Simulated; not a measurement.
**HfB: single-point calculation**

HfB (Fm-3m, 2 atoms in the cell), computed with DFT PBE, scalar-relativistic, plane waves, PAW, no spin polarisation.

The structure derives from an entry of the Crystallography Open Database. It belongs to a series of runs on one base structure; here: input drawn at random. Figures and captions count atoms from 1; the log counts them from 0 in places.

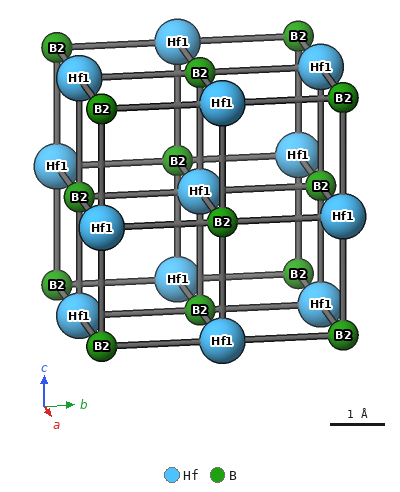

*The structure (ball-and-stick view of the cell 4 times as large as that of the calculation, set on its symmetry axes, seen slightly off an axis; atoms are numbered from 1 in the order of the input).*

Near neighbours in the crystal (not all of them lie inside the picture): Hf has 6 B at 2.31 Å; B has 6 Hf at 2.31 Å.

### Input
```yaml
crystal:
  lattice:
    - [0.0, 2.31, 2.31]
    - [2.31, 0.0, 2.31]
    - [2.31, 2.31, 0.0]
  atoms:
    - { symbol: Hf, position: [0.5, 0.5, 0.5] }
    - { symbol: B, position: [0.0, 0.0, 0.0] }
basis:
  ecutwfc: 420
kpoints:
  mp_grid: { grid: [8, 8, 8] }
hamiltonian:
  xc: pbe
scf:
  occupations: { method: gaussian }
  n_extra_bands: 30
output:
  forces: true
  stress: true
  eigenvalues: true
```

Run on 1 thread of an x86-64 CPU, shared host.

Launched with:
```bash
dft run input.yaml --threads 1 --pin off --max-ram 1331MiB --backend cpu --events-out ev --progress --plain --runs-dir out
```

### Log
```
scf.n_extra_bands = 30 over 15 filled bands (N_el = 29.0): the run solves 45 bands
Engine: dft, x86_64-unknown-linux-gnu
Pseudopotentials: kind: paw
Pseudopotential: Hf, paw, valence charge 26, recommended cutoff 420 eV (normal), Hf.paw
Pseudopotential: B, paw, valence charge 3, recommended cutoff 420 eV (normal), B.paw
Functional definition: PBE
  parameter kappa = 0.804
  parameter beta = 0.06672455060314922
  exchange = pbe_x(kappa = kappa, mu = beta*pi^2/3)
  correlation = pbe_c(beta = beta)
Crystal: 2 atoms, lattice volume = 24.653 Å³
Basis set: ecut = 420 eV, 531 PW (Γ), exchange–correlation on 48×48×48 points (8 copies of the dense FFT grid, shifted against one another)
Bands: 45, of which v1, the nominal top of the filled ones, is band 15 counted from 1 (14 counted from 0)
Symmetry: 48 space group operations
Space group: Fm-3m (ITA 225), of the structure as read, at distance tolerance 2.9e-5 Å
k-points: 29 of 512
Non-local potential: Hf, projectors of the file, l = 0: 3, l = 1: 2, l = 2: 2, l = 3: 3
Non-local potential: B, projectors of the file, l = 0: 2, l = 1: 2, l = 2: 1
PAW form: soft (Blöchl's): semilocal exchange-correlation on the pseudo side does not see the compensation charge
PAW one-centre angular grid: Hf, 590 points (default); XC on 64 Gauss nodes
PAW one-centre angular grid: B, 110 points (default); XC on 64 Gauss nodes
Initial density: superposition of atomic densities (neutral atoms: chi_scale 0, normalization atom), corrected by the library's trained network
Initial wavefunctions: pseudopotential atomic-orbital guess
Functional: x = pbe(κ = 0.804, μ = 0.2195149727645171), c = pbe(β = 0.06672455060314922)
SCF iter   1: F=—  HF=-15877.802865 eV  |F-HF|=—  |Δ(HF+E_count)|=         —  Δρ=2.44e-3  dr2=8.33e-4  ethr=1.77e-3  ⟨swp⟩=5.6  Hψ=5703  notcnv=0  defer=487
preconditioner: auto → Kerker (q_TF=auto, 2.803 Å⁻¹)  [metal: Δε(μ)=0.071 eV  Ē_g=42.493 eV  σ=0.100 eV  W_gap=0.38  n_scr=14 (ndim 8)  ℏωp=38.9 eV  f_vac=0.000  D(μ)=1.50/eV (n_scr^D=14)]
SCF iter   2: F=—  HF=-15877.802781 eV  |F-HF|=—  |Δ(HF+E_count)|=   8.43e-5  Δρ=1.60e-3  dr2=4.34e-4  ethr=2.87e-6  ⟨swp⟩=2.6  Hψ=1869  notcnv=0  defer=542
SCF iter   3: F=—  HF=-15877.802777 eV  |F-HF|=—  |Δ(HF+E_count)|=   4.02e-6  Δρ=8.04e-4  dr2=1.12e-4  ethr=1.50e-6  ⟨swp⟩=2.7  Hψ=1117  notcnv=0  defer=542
SCF iter   4: F=—  HF=-15877.802733 eV  |F-HF|=—  |Δ(HF+E_count)|=   4.34e-5  Δρ=2.20e-4  dr2=7.32e-6  ethr=3.87e-7  ⟨swp⟩=2.6  Hψ=1082  notcnv=0  defer=542
SCF iter   5: F=—  HF=-15877.802735 eV  |F-HF|=—  |Δ(HF+E_count)|=   1.49e-6  Δρ=5.29e-5  dr2=3.54e-7  ethr=2.52e-8  ⟨swp⟩=2.7  Hψ=1023  notcnv=0  defer=542
SCF iter   6: F=-15877.802734 eV  HF=-15877.802734 eV  |F-HF|=6.85e-9  |Δ(HF+E_count)|=   5.19e-7  Δρ=1.11e-5  dr2=1.71e-8  ethr=3.45e-10  ⟨swp⟩=11.9  Hψ=8220  notcnv=0
SCF 1 converged in 6 iterations: F = -15877.802734 eV  dr2 = 1.71e-8
  greatest PAW one-centre occupation: 0.998 electrons in one spin orbital (limit 2), on the Hf atom at site 0 (counted from 0), in its partial waves of l = 0
```

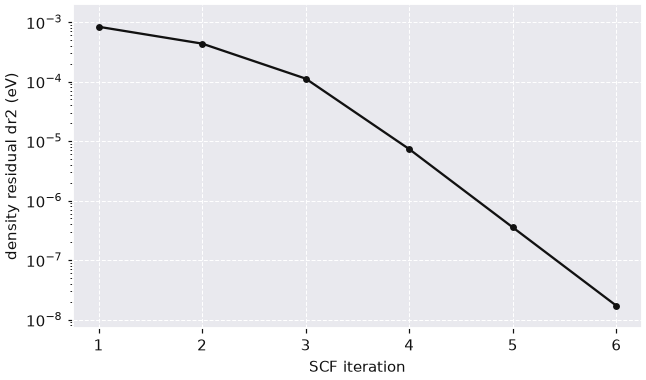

*Convergence of the self-consistent field: density residual dr2 against the SCF iteration.*

The residual falls at every step.

```
SCF converged after 6 iterations
Free energy (F): -15877.802734 eV
Harris-Foulkes:  -15877.802734 eV  (|F-HF|=6.85e-9)
Internal energy: -15877.795280 eV  (E = F + TS)
E sigma→0 (E₀):  -15877.799007 eV
Entropy (-TS):   -0.007454 eV (-3.727 meV/atom)
Fermi energy:    19.723845 eV
--- Per-component energies (eV) ---
  E_band       = 120.996527
  E_kinetic    = 479.021751
  E_local      = -5013.081035  (includes V_loc(G=0)·N_el)
  E_nonlocal   = -1229.757728
  E_hartree    = 2389.056954
  E_xc         = -335.095530
  E_vxc        = -308.236705  (∫ρ·V_xc dr)
  E_paw        = -7008.645124  (= ΣΔE_a)
  E_vpaw       = 1414.933205  (= ΣTr[D̂ρ^β])
  E_aug_tail   = -0.000005  (compensation charges beyond the density's cutoff)
  E_ewald      = -5159.294563
  E_smearing   = -0.007454  (= −TS)
  E_closure    = 0.000000  (closes the sum)
  Σ components = -15877.802734   (vs F -15877.802734, Δ=0.00e0)
--- Forces (eV/Å), atoms counted from 1 ---
  atom   1  Hf     0.00000000    -0.00000000     0.00000000
  atom   2  B     -0.00000000     0.00000000     0.00000000
  max |Σ_I F_I| component: 1.44e-28 eV/Å
--- Stress (GPa, compression-positive) ---
       29.864664      -0.000000      -0.000000
       -0.000000      29.864664       0.000000
        0.000000       0.000000      29.864664
  P = ⅓ Tr σ = 29.8647 GPa (298.647 kbar)
--- Band table (eV; the first three rows and the last of 29) ---
  k-point 0: bands = ["-40.2206", "-8.7221", "-8.7221", "-8.7221", "9.7918", "9.7926", "9.7926", "9.7926", "9.8836", "9.8836", "9.8836", "10.0941", "21.8285", "21.8285", "21.8285", "23.6998", "23.6998", "23.6998", "23.8457", "23.8457", "31.3421", "32.6266", "45.1389", "45.1389", "45.1389", "46.7196", "46.7196", "46.7196", "51.8809", "51.8809", "56.3423", "56.3423", "56.3423", "56.6274", "58.2584", "58.2584", "58.2584", "64.2654", "64.2654", "71.2070", "71.2071", "71.2071", "76.1462", "76.1462", "76.1462"]
  k-point 1: bands = ["-40.2140", "-8.8349", "-8.7336", "-8.7336", "9.7862", "9.7988", "9.8018", "9.8018", "9.8744", "9.8744", "9.8840", "10.5424", "20.5892", "21.1905", "21.1905", "22.6285", "22.6285", "24.2686", "26.4463", "26.4463", "32.4347", "33.0927", "41.5438", "42.8287", "42.8287", "47.2431", "47.2431", "49.1613", "51.7514", "51.7514", "55.0811", "55.0811", "55.5337", "58.5816", "58.8001", "60.2724", "60.2724", "66.0418", "66.0418", "68.4598", "69.9875", "69.9875", "73.4421", "73.4421", "75.1175"]
  k-point 2: bands = ["-40.1980", "-9.0975", "-8.7610", "-8.7610", "9.7769", "9.8168", "9.8235", "9.8235", "9.8549", "9.8549", "9.8850", "11.7412", "18.6869", "19.6343", "19.6343", "23.6695", "23.6695", "24.8611", "29.4719", "29.4719", "33.0710", "34.9814", "39.0278", "39.0278", "39.1143", "46.8284", "46.8284", "50.4117", "52.1145", "52.1145", "52.9859", "52.9859", "53.3008", "59.3605", "63.7683", "63.8232", "63.8232", "64.7832", "66.6981", "66.6981", "68.2944", "68.2944", "69.8688", "71.1522", "72.8671"]
  k-point 28: bands = ["-40.1600", "-9.1844", "-9.1844", "-8.9854", "9.8205", "9.8263", "9.8263", "9.8346", "9.8510", "9.8510", "9.8569", "14.0177", "18.3314", "18.3314", "18.3851", "25.1798", "25.1798", "27.5369", "27.6642", "30.8270", "36.0475", "36.0475", "36.3585", "38.6384", "41.9458", "41.9458", "43.6556", "48.8099", "50.7093", "52.2464", "52.2464", "55.2024", "55.3761", "55.3761", "55.4063", "59.3146", "59.3146", "61.1744", "63.1382", "66.3299", "66.3299", "71.4011", "74.7998", "75.5733", "75.7584"]
```

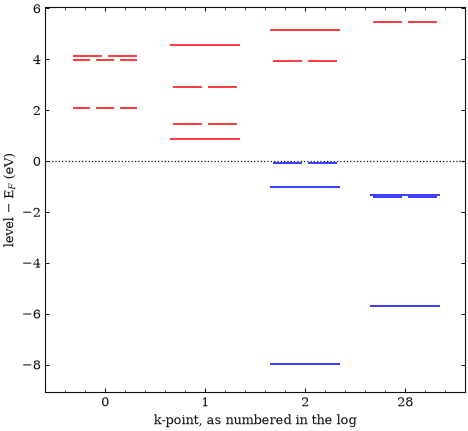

*Kohn–Sham levels near the Fermi level (dotted) at the few k-points that the log prints; levels within 0.02 eV of each other stand side by side.*

The system is metallic on the full mesh.

### Key numbers

| quantity | value |
| --- | --- |
| outcome | converged |
| space group (tolerance 0.01 Å) | Fm-3m (225) |
| electrons treated | 29 |
| free energy | −15877.8027 eV |
| Fermi energy | 19.724 eV |
| gap on the k-point mesh | none (metallic) |
| pressure | 29.86 GPa |
| largest force (length of the vector) | under 0.001 eV/Å |
| wall time | 1.2 s |
| peak memory | 0.35 GiB |

Spin–orbit coupling is left out, which matters for Hf. The cell is under a pressure of 30 GPa at this level, so it is not at its equilibrium volume.
